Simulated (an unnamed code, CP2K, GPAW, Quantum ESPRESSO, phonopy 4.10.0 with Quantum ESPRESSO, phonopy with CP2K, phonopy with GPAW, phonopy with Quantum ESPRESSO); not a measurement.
## AlN (Fm-3m): frozen phonons in the unit cell

Wanted: relaxed cell and Γ modes of AlN (Fm-3m), from more than one program.

Main program and level: Quantum ESPRESSO 7.5; DFT LDA, scalar-relativistic, plane waves, PseudoDojo norm-conserving pseudopotentials (first level).

**1. Set-up**

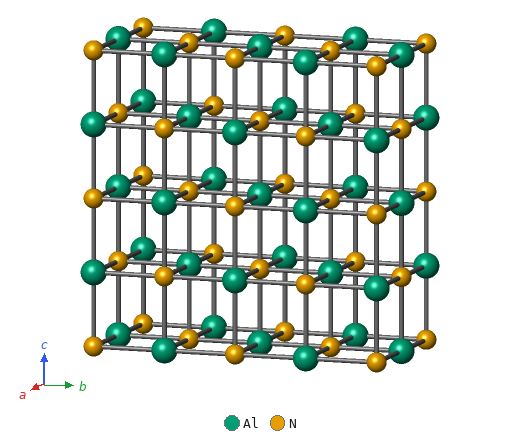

The starting structure, seen slightly off an axis (aluminium teal, nitrogen orange). 1×2×2 cells are drawn. This picture shows the conventional cell, with its axes. Some periodic images of atoms are drawn too.

Structure file:

```cif
data_structure
_symmetry_space_group_name_H-M 'Fm-3m'
_symmetry_Int_Tables_number 225
_cell_length_a 4.0690
_cell_length_b 4.0690
_cell_length_c 4.0690
_cell_angle_alpha 90.000
_cell_angle_beta 90.000
_cell_angle_gamma 90.000
_cell_volume 67.37
loop_
_atom_site_label
_atom_site_type_symbol
_atom_site_symmetry_multiplicity
_atom_site_Wyckoff_symbol
_atom_site_fract_x
_atom_site_fract_y
_atom_site_fract_z
_atom_site_occupancy
Al1 Al 4 b 0.00000 0.50000 0.00000 1
N1 N 4 a 0.00000 0.00000 0.00000 1
```

**2. A probe with smearing**

A cheap run with smearing and empty bands tells whether the crystal has a gap, which sets the smearing width and the k meshes later on.

This step: DFT LDA, scalar-relativistic, plane waves, PAW; PAW set soft_1 (unnamed code).

input.yaml reads:

```yaml
crystal:
  lattice:
    - [-2.034518, 0.0, 2.034518]
    - [0.0, 2.034518, 2.034518]
    - [-2.034518, 2.034518, 0.0]
  atoms:
    - { symbol: Al, position: [0.5, 0.5, 0.5] }
    - { symbol: "N", position: [0.0, 0.0, 0.0] }
kpoints:
  mp_grid: { grid: [8, 8, 8] }
hamiltonian:
  xc: lda
  pseudopotentials: { kind: paw, paw: { folder: soft_1 }, xc_functional: pbe }
scf:
  occupations: { method: gaussian, width: 0.1 }
output:
  forces: true
  stress: true
  eigenvalues: true
```

Command:

```
> dft run input.yaml --threads 2 --pin off --max-ram 5120MiB --backend cpu --events-out ev --progress --plain --runs-dir out
```

Numbers of over 12 decimals in the logs are rounded to 6 here.

Output:

```text
Engine: dft, aarch64-unknown-linux-gnu
Pseudopotentials: kind: paw
Pseudopotential: Al, paw, valence charge 3, recommended cutoff 420 eV (normal), soft_1/Al.paw
Pseudopotential: N, paw, valence charge 5, recommended cutoff 420 eV (normal), soft_1/N.paw
Functional definition: SPW92
  exchange = slater_x
  correlation = pw_c
Crystal: 2 atoms, lattice volume = 16.843 Å³
Basis set: ecut = 420 eV, 331 PW (Γ)
Bands: 8, of which v1, the nominal top of the filled ones, is band 4 counted from 1 (3 counted from 0)
Symmetry: 48 space group operations
Space group: Fm-3m (ITA 225), of the structure as read, at distance tolerance 2.6e-5 Å
k-points: 29 of 512
Non-local potential: Al, projectors of the file, l = 0: 2, l = 1: 2, l = 2: 1
Non-local potential: N, projectors of the file, l = 0: 2, l = 1: 2, l = 2: 1
PAW form: soft (Blöchl's): semilocal exchange-correlation on the pseudo side does not see the compensation charge
[...]
E_ewald      = -333.671934
  E_core_change = 0.135761  (= ΣΔE_core)
  E_smearing   = -0.000000  (= −TS)
  E_closure    = 0.000000  (closes the sum)
  Σ components = -889.637091   (vs F -889.637091, Δ=0.00e0)
--- Forces (eV/Å), atoms counted from 1 ---
  atom   1  Al    -0.00000000     0.00000000    -0.00000000
  atom   2  N      0.00000000     0.00000000     0.00000000
  max |Σ_I F_I| component: 2.30e-31 eV/Å
--- Stress (GPa, compression-positive) ---
      -11.086817       0.000000       0.000000
        0.000000     -11.086817      -0.000000
        0.000000       0.000000     -11.086817
  P = ⅓ Tr σ = -11.0868 GPa (-110.868 kbar)
--- Band table (eV; the first three rows and the last of 29) ---
  k-point 0: bands = ["-6.5624", "10.6596", "10.6596", "10.6596", "16.1402", "22.5709", "22.5709", "22.5709"]
  k-point 1: bands = ["-6.2460", "9.1830", "10.4789", "10.4789", "16.9880", "21.4497", "22.9730", "22.9730"]
  k-point 2: bands = ["-5.3442", "6.3814", "10.0864", "10.0864", "17.3670", "21.5168", "22.6570", "22.6570"]
  k-point 28: bands = ["-2.1691", "5.0461", "5.0461", "6.7655", "18.4001", "21.1609", "21.1609", "22.5363"]
[key lines of the parts left out:]
SCF converged after 6 iterations
Free energy (F): -889.637091 eV
Fermi energy:    12.804245 eV
```

Elapsed: 0.86 s, on 2 threads of Arm Neoverse V1, shared host; peak memory 0.23 GiB.

Worked out from the results:

| Property | Result |
| --- | --- |
| pressure | -11.09 GPa |
| gap on the k-mesh | 4.289 eV |
| volume per atom | 8.421 Å³ |

A gap of 4.3 eV opens on this mesh, so the crystal is taken as an insulator; the start stands at -11 GPa.

**3. The level's own cell, Quantum ESPRESSO LDA**

A level has its own equilibrium cell, which is sought here; levels that aren't relaxed below take the first one's cell. Plane waves with PseudoDojo NC potentials: the basis doesn't move with the atoms and converges with the cutoff.

This step: DFT LDA, scalar-relativistic, plane waves, PseudoDojo norm-conserving pseudopotentials (Quantum ESPRESSO 7.5).

relax.py reads:

```python
import os
import numpy as np
from ase.io import read, write
from ase.calculators.espresso import Espresso, EspressoProfile
from ase.constraints import FixSymmetry
from ase.optimize import BFGS
from ase.filters import FrechetCellFilter

def calculator(label):
    return Espresso(profile=EspressoProfile(command='mpirun -n 2 pw.x -nk 2', pseudo_dir=os.path.abspath('pseudo')), directory=label,
                    pseudopotentials={'Al': 'Al.upf', 'N': 'N.upf'}, kpts=(8, 8, 8),
                    input_data=dict(ecutwfc=88.0, ecutrho=352.0, occupations='smearing', smearing='gaussian', degauss=0.002, conv_thr=1e-10,
                                    mixing_beta=0.7, electron_maxstep=200, tprnfor=True, tstress=True))

atoms = read('POSCAR')
atoms.set_constraint(FixSymmetry(atoms, symprec=1e-3))
atoms.calc = calculator('relax')
opt = BFGS(FrechetCellFilter(atoms), trajectory='relax.traj')
if not opt.run(fmax=0.002, steps=80):
    raise RuntimeError('relaxation not converged')
print('cell', atoms.cell.cellpar().round(4), 'volume per atom', round(atoms.get_volume() / len(atoms), 4))
```

POSCAR reads:

```
Al N 
 1.0000000000000000
    -2.0345179999999998    0.0000000000000000    2.0345179999999998
     0.0000000000000000    2.0345179999999998    2.0345179999999998
    -2.0345179999999998    2.0345179999999998    0.0000000000000000
 Al  N  
   1   1
Direct
  0.5000000000000000  0.5000000000000000  0.5000000000000000
 -0.0000000000000000  0.0000000000000000 -0.0000000000000000
```

Command:

```
> python relax.py
```

Output:

```text
[clock times left out]
Step          Energy          fmax
BFGS:    0     -349.270641        0.640874
BFGS:    1     -349.285842        0.466320
BFGS:    2     -349.302247        0.023916
BFGS:    3     -349.302290        0.000832
cell [ 2.831  2.831  2.831 60.    60.    60.   ] volume per atom 8.0217
```

Hardware: 2 MPI ranks.

Relaxation path:

```tsv
step	energy less that of the first step (eV)	volume (Å³)
1	0.0000	16.84
2	-0.0152	16.61
3	-0.0316	16.01
4	-0.0316	16.04
```

```tsv
conventional cell, symmetrised	before	after	change
a (Å)	4.069	4.004	-1.6 %
b (Å)	4.069	4.004	-1.6 %
c (Å)	4.069	4.004	-1.6 %
volume (Å³/atom)	8.42	8.02	-4.7 %
```

The relaxed structure:

```cif
data_structure
_symmetry_space_group_name_H-M 'P 1'
_symmetry_Int_Tables_number 1
_cell_length_a 2.8310
_cell_length_b 2.8310
_cell_length_c 2.8310
_cell_angle_alpha 60.000
_cell_angle_beta 60.000
_cell_angle_gamma 60.000
_cell_volume 16.04
loop_
_atom_site_label
_atom_site_type_symbol
_atom_site_fract_x
_atom_site_fract_y
_atom_site_fract_z
_atom_site_occupancy
Al1 Al 0.50000 0.50000 0.50000 1
N2 N 0.00000 0.00000 0.00000 1
```

Worked out from the results:

| Property | Result |
| --- | --- |
| volume per atom | 8.022 Å³ |

The cutoff is raised for this step, since the stress converges more slowly than the forces and a low one would shrink the cell.

**4. Forces on displaced atoms, Quantum ESPRESSO LDA (own cell)**

At the zone centre all cells move alike, so single atoms of the unit cell are moved, by 0.02 Å along the few directions that symmetry leaves unlike.

forces.py reads:

```python
import os
import numpy as np
from ase.io import read, write
from ase.calculators.espresso import Espresso, EspressoProfile
from glob import glob

def calculator(label):
    return Espresso(profile=EspressoProfile(command='mpirun -n 2 pw.x -nk 2', pseudo_dir=os.path.abspath('pseudo')), directory=label,
                    pseudopotentials={'Al': 'Al.upf', 'N': 'N.upf'}, kpts=(8, 8, 8),
                    input_data=dict(ecutwfc=72.0, ecutrho=288.0, occupations='smearing', smearing='gaussian', degauss=0.002, conv_thr=1e-10,
                                    mixing_beta=0.7, electron_maxstep=200, tprnfor=True, tstress=False))

forces = []
for name in sorted(glob('POSCAR-*')):
    atoms = read(name, format='vasp')
    atoms.calc = calculator(name.replace('POSCAR', 'disp'))
    forces.append(atoms.get_forces())
    print(name, 'energy', round(atoms.get_potential_energy(), 6), 'eV  largest force', round(float(abs(forces[-1]).max()), 5), 'eV/A', flush=True)
np.save('forces.npy', np.array(forces))
```

POSCAR reads:

```
Al N 
 1.0000000000000000
    -2.0018036000000001    0.0000000000000000    2.0018036000000001
     0.0000000000000000    2.0018036000000001    2.0018036000000001
    -2.0018036000000001    2.0018036000000001    0.0000000000000000
 Al  N  
   1   1
Direct
  0.5000000000000000  0.5000000000000000  0.5000000000000000
 -0.0000000000000000  0.0000000000000000 -0.0000000000000000
```

displace.py reads:

```python
import phonopy
from phonopy.interface.calculator import read_crystal_structure, write_supercells_with_displacements

cell, info = read_crystal_structure('POSCAR', interface_mode='vasp')
ph = phonopy.Phonopy(cell, supercell_matrix=[1, 1, 1], primitive_matrix='P')
ph.generate_displacements(distance=0.02)
write_supercells_with_displacements('vasp', ph.supercell, ph.supercells_with_displacements)
ph.save('phonopy_disp.yaml')
print(len(ph.supercells_with_displacements), 'displaced supercells of', len(ph.supercell), 'atoms')
```

Command:

```
> python displace.py
> python forces.py
```

Output:

```text
POSCAR-001 energy -349.295704 eV  largest force 0.11243 eV/A
POSCAR-002 energy -349.295704 eV  largest force 0.11243 eV/A
```

The largest force component is 0.11 eV/Å.

**5. From forces to phonons, Quantum ESPRESSO LDA (own cell)**

Forces over shifts give the constants, symmetry fills in the rest, and the drift of the forces is removed so that the acoustic modes vanish at Γ.

phonons.py reads:

```python
import numpy as np
import phonopy

ph = phonopy.load('phonopy_disp.yaml', produce_fc=False, is_nac=False)
f = np.load('forces.npy')
ph.forces = f - f.mean(axis=1, keepdims=True)
ph.produce_force_constants()
ph.symmetrize_force_constants()
ph.run_qpoints([[0, 0, 0]])
print('THz', np.round(ph.qpoints.frequencies[0], 3))
ph.set_irreps([0, 0, 0], degeneracy_tolerance=0.05)
ph.show_irreps()
```

Command:

```
> python phonons.py
```

Output:

```text
THz [-0.    -0.     0.    14.517 14.517 14.517]

-------------------------------
  Irreducible representations
-------------------------------
q-point: [0. 0. 0.]
Point group: m-3m
Point group at q-point: m-3m

Original rotation matrices:

     1         2         3         4         5         6
 --------  --------  --------  --------  --------  --------
  1  0  0  -1  0  0   1  1  1  -1 -1 -1   0  1  0   0 -1  0
  0  1  0   0 -1  0   0  0 -1   0  0  1   1  0  0  -1  0  0
  0  0  1   0  0 -1  -1  0  0   1  0  0  -1 -1 -1   1  1  1

     7         8         9        10        11        12
 --------  --------  --------  --------  --------  --------
  0  0 -1   0  0  1   0  0  1   0  0 -1  -1  0  0   1  0  0
  1  1  1  -1 -1 -1  -1 -1 -1   1  1  1   0 -1  0   0  1  0
  0 -1  0   0  1  0   1  0  0  -1  0  0   1  1  1  -1 -1 -1

    13        14        15        16        17        18
 --------  --------  --------  --------  --------  --------
 -1 -1 -1   1  1  1   0 -1  0   0  1  0   0  0  1   0  0 -1
  0  0  1   0  0 -1  -1  0  0   1  0  0   0  1  0   0 -1  0
  0  1  0   0 -1  0   0  0 -1   0  0  1  -1 -1 -1   1  1  1

    19        20        21        22        23        24
 --------  --------  --------  --------  --------  --------
 -1  0  0   1  0  0  -1 -1 -1   1  1  1   0 -1  0   0  1  0
  0  0 -1   0  0  1   1  0  0  -1  0  0   1  1  1  -1 -1 -1
  0 -1  0   0  1  0   0  0  1   0  0 -1  -1  0  0   1  0  0

    25        26        27        28        29        30
 --------  --------  --------  --------  --------  --------
  1  0  0  -1  0  0   1  1  1  -1 -1 -1   0  1  0   0 -1  0
 -1 -1 -1   1  1  1   0 -1  0   0  1  0   0  0  1   0  0 -1
  0  1  0   0 -1  0   0  0 -1   0  0  1   1  0  0  -1  0  0

    31        32        33        34        35        36
 --------  --------  --------  --------  --------  --------
  0  0 -1   0  0  1  -1 -1 -1   1  1  1   0 -1  0   0  1  0
[...]
37        38        39        40        41        42
 --------  --------  --------  --------  --------  --------
[...]
43        44        45        46        47        48
 --------  --------  --------  --------  --------  --------
[...]
Transformation matrix:

-0.500  0.000 -0.500
 0.000  0.500  0.500
 0.500  0.500  0.000

Rotation matrices after transformation matrix:

     E         i        C4        S4       C4^2       sgh
 --------  --------  --------  --------  --------  --------
[...]
C4        S4       C4^2       sgh       C2        sgd
 --------  --------  --------  --------  --------  --------
[...]
C4^2       sgh       C2        sgd       C3        S6
 --------  --------  --------  --------  --------  --------
[...]
C2        sgd       C3        S6        C4        S4
 --------  --------  --------  --------  --------  --------
[...]
C3        S6        C2        sgd       C3        S6
 --------  --------  --------  --------  --------  --------
[...]
C4        S4        C3        S6        C4        S4
 --------  --------  --------  --------  --------  --------
[...]
0  1  0   0 -1  0   0  0  1   0  0 -1   0  0  1   0  0 -1
  1  0  0  -1  0  0   1  0  0  -1  0  0   0 -1  0   0  1  0

    C3        S6        C2        sgd       C3        S6
 --------  --------  --------  --------  --------  --------
  0 -1  0   0  1  0  -1  0  0   1  0  0   0 -1  0   0  1  0
  0  0  1   0  0 -1   0  0  1   0  0 -1   0  0 -1   0  0  1
 -1  0  0   1  0  0   0  1  0   0 -1  0   1  0  0  -1  0  0

    C2        sgd       C3        S6        C4        S4
 --------  --------  --------  --------  --------  --------
 -1  0  0   1  0  0   0  1  0   0 -1  0   1  0  0  -1  0  0
  0  0 -1   0  0  1   0  0 -1   0  0  1   0  0 -1   0  0  1
  0 -1  0   0  1  0  -1  0  0   1  0  0   0  1  0   0 -1  0

Character table:

  1 (  -0.000): T1u
    ( 3,   0.0) ( 3, 180.0) ( 1,   0.0) ( 1, 180.0) ( 1, 180.0) ( 1,   0.0)
    ( 1,   0.0) ( 1, 180.0) ( 1, 180.0) ( 1,   0.0) ( 1, 180.0) ( 1,   0.0)
    ( 1, 180.0) ( 1,   0.0) ( 1, 180.0) ( 1,   0.0) ( 0,   0.0) ( 0,   0.0)
    ( 1, 180.0) ( 1,   0.0) ( 0,   0.0) ( 0,   0.0) ( 1,   0.0) ( 1, 180.0)
    ( 0,   0.0) ( 0,   0.0) ( 1, 180.0) ( 1,   0.0) ( 0,   0.0) ( 0,   0.0)
    ( 1,   0.0) ( 1, 180.0) ( 0,   0.0) ( 0,   0.0) ( 1,   0.0) ( 1, 180.0)
    ( 0,   0.0) ( 0,   0.0) ( 1, 180.0) ( 1,   0.0) ( 0,   0.0) ( 0,   0.0)
    ( 1, 180.0) ( 1,   0.0) ( 0,   0.0) ( 0,   0.0) ( 1,   0.0) ( 1, 180.0)

  4 (  14.517): T1u
    ( 3,   0.0) ( 3, 180.0) ( 1,   0.0) ( 1, 180.0) ( 1, 180.0) ( 1,   0.0)
    ( 1,   0.0) ( 1, 180.0) ( 1, 180.0) ( 1,   0.0) ( 1, 180.0) ( 1,   0.0)
    ( 1, 180.0) ( 1,   0.0) ( 1, 180.0) ( 1,   0.0) ( 0,   0.0) ( 0,   0.0)
    ( 1, 180.0) ( 1,   0.0) ( 0,   0.0) ( 0,   0.0) ( 1,   0.0) ( 1, 180.0)
    ( 0,   0.0) ( 0,   0.0) ( 1, 180.0) ( 1,   0.0) ( 0,   0.0) ( 0,   0.0)
    ( 1,   0.0) ( 1, 180.0) ( 0,   0.0) ( 0,   0.0) ( 1,   0.0) ( 1, 180.0)
    ( 0,   0.0) ( 0,   0.0) ( 1, 180.0) ( 1,   0.0) ( 0,   0.0) ( 0,   0.0)
    ( 1, 180.0) ( 1,   0.0) ( 0,   0.0) ( 0,   0.0) ( 1,   0.0) ( 1, 180.0)
```

Numbers from this step:

```
highest optical zone-centre mode (no LO-TO term) : 484.2 cm⁻¹
lowest optical zone-centre mode                  : 484.2 cm⁻¹
```

No LO-TO term; unit eigenvectors of the mass-weighted matrix. Modes at Γ, with each element's share of the kinetic energy:

```tsv
mode	frequency (cm⁻¹)	symmetry	Al %	N %
1	0.0	T1u	66	34
2	0.0	T1u	66	34
3	0.0	T1u	66	34
4	484.2	T1u	34	66
5	484.2	T1u	34	66
6	484.2	T1u	34	66
```

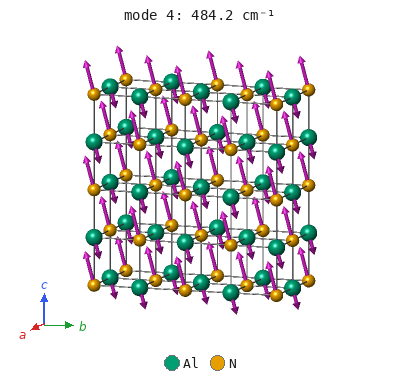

Displacement patterns of mode 4 at Γ; arrows are exaggerated. 1×2×2 conventional cells are drawn. Some periodic images of atoms are drawn too.

The lowest optical mode at Γ lies at 484 cm⁻¹.

**6. The level's own cell, GPAW LDA**

A level has its own equilibrium cell, which is sought here; levels that aren't relaxed below take the first one's cell. Plane waves don't move with the atoms and converge with the cutoff; the PAW setups add fixed atomic parts.

This step: DFT LDA, scalar-relativistic, plane waves, GPAW PAW setups (GPAW 26.7.0).

relax.py reads:

```python
import os
import numpy as np
from ase.io import read, write
from gpaw import GPAW, PW, FermiDirac
from ase.constraints import FixSymmetry
from ase.optimize import BFGS
from ase.filters import FrechetCellFilter

def calculator(label):
    return GPAW(mode=PW(850), xc='LDA', kpts={'size': (8, 8, 8), 'gamma': True}, occupations=FermiDirac(0.01),
                convergence={'forces': 1e-4, 'density': 1e-7}, maxiter=200, txt=label + '.txt')

atoms = read('POSCAR')
atoms.set_constraint(FixSymmetry(atoms, symprec=1e-3))
atoms.calc = calculator('relax')
opt = BFGS(FrechetCellFilter(atoms), trajectory='relax.traj')
if not opt.run(fmax=0.002, steps=80):
    raise RuntimeError('relaxation not converged')
print('cell', atoms.cell.cellpar().round(4), 'volume per atom', round(atoms.get_volume() / len(atoms), 4))
```

POSCAR is that of step 4.

Command:

```
> mpirun -n 2 gpaw python relax.py
```

Output:

```text
[clock times left out]
Step          Energy          fmax
BFGS:    0      -16.236668        0.163690
BFGS:    1      -16.237714        0.112640
BFGS:    2      -16.238940        0.001946
cell [ 2.8416  2.8416  2.8416 60.     60.     60.    ] volume per atom 8.1124
cell [ 2.8416  2.8416  2.8416 60.     60.     60.    ] volume per atom 8.1124
```

Relaxation path:

```tsv
step	energy less that of the first step (eV)	volume (Å³)
1	0.0000	16.04
2	-0.0010	16.10
3	-0.0023	16.22
```

```tsv
conventional cell, symmetrised	before	after	change
a (Å)	4.004	4.019	+0.4 %
b (Å)	4.004	4.019	+0.4 %
c (Å)	4.004	4.019	+0.4 %
volume (Å³/atom)	8.02	8.11	+1.1 %
```

Final coordinates:

```xyz
2
Lattice="-2.0093 0.0000 2.0093 0.0000 2.0093 2.0093 -2.0093 2.0093 0.0000" Properties=species:S:1:pos:R:3 pbc="T T T"
Al   -2.0093    2.0093    2.0093
N     0.0000    0.0000    0.0000
```

Worked out from the results:

```yaml
volume_per_atom: 8.112 Å³
```

Its volume is 1.1 % above that of the first level. The cutoff is raised for this step, since the stress converges more slowly than the forces and a low one would shrink the cell.

**7. Displaced cells, GPAW LDA (own cell)**

forces.py reads:

```python
import os
import numpy as np
from ase.io import read, write
from gpaw import GPAW, PW, FermiDirac
from glob import glob
from ase.parallel import parprint, world

def calculator(label):
    return GPAW(mode=PW(650), xc='LDA', kpts={'size': (8, 8, 8), 'gamma': True}, occupations=FermiDirac(0.01),
                convergence={'forces': 1e-4, 'density': 1e-7}, maxiter=200, txt=label + '.txt')

forces = []
for name in sorted(glob('POSCAR-*')):
    atoms = read(name, format='vasp')
    atoms.calc = calculator(name.replace('POSCAR', 'disp'))
    forces.append(atoms.get_forces())
    parprint(name, 'energy', round(atoms.get_potential_energy(), 6), 'eV  largest force', round(float(abs(forces[-1]).max()), 5), 'eV/A', flush=True)
if world.rank == 0:
    np.save('forces.npy', np.array(forces))
```

POSCAR reads:

```
Al N 
 1.0000000000000000
    -2.0093224999999992    0.0000000000000000    2.0093224999999997
     0.0000000000000000    2.0093225000000006    2.0093224999999997
    -2.0093224999999992    2.0093225000000006    0.0000000000000000
 Al  N  
   1   1
Direct
  0.5000000000000000  0.5000000000000000  0.5000000000000000
  0.0000000000000000  0.0000000000000000 -0.0000000000000000
```

displace.py is that of step 4.

Command:

```
> python displace.py
> mpirun -n 2 gpaw python forces.py
```

Output:

```text
POSCAR-001 energy -16.14253 eV  largest force 0.11012 eV/A
POSCAR-002 energy -16.14253 eV  largest force 0.11013 eV/A
```

Worked out from the results:

```
net force left over, by displaced cell : 0, 1.00e-5 eV/Å
```

The largest force component is 0.11 eV/Å. The forces are taken at 650 eV, well under the cutoff of the relaxation, so they carry a larger basis error.

(Continued in part 2 of 2.)

[Host names and launcher messages were left out of these logs when they were recorded.]

[Logs are printed without paths, hosts, clocks, repeated set-up lines and the standing remarks that a program may print on its own settings, such as how far it seeks lower states.]

[Hosts, paths, dates, database ids (printed as entryN), source tags and the programs' standing remarks are cut or masked in the printed files.]
